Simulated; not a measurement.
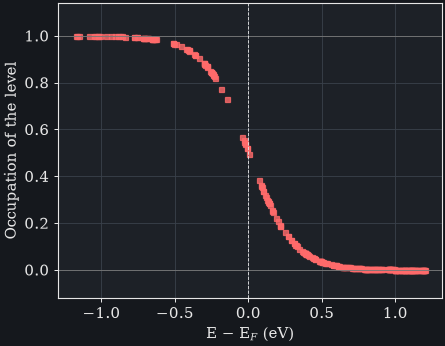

Occupations of the one-electron levels of the k mesh against their energy, from a run on MnS, space group R-3m, 4 atoms in the cell, with the program.

> Which smearing scheme was used (Fermi-Dirac, Gaussian, Methfessel-Paxton or cold), and about what width?

Fermi-Dirac smearing with a width of 0.15 eV. The occupations stay between 0 and 1 and have long exponential tails; the slope at the Fermi level is 1/(4 × width).

Cost: the run behind this (4 atoms in its input) needed 11 s (wall time) on one thread of Arm Neoverse V2. The host was shared, so the time is rough. The program was a development build.
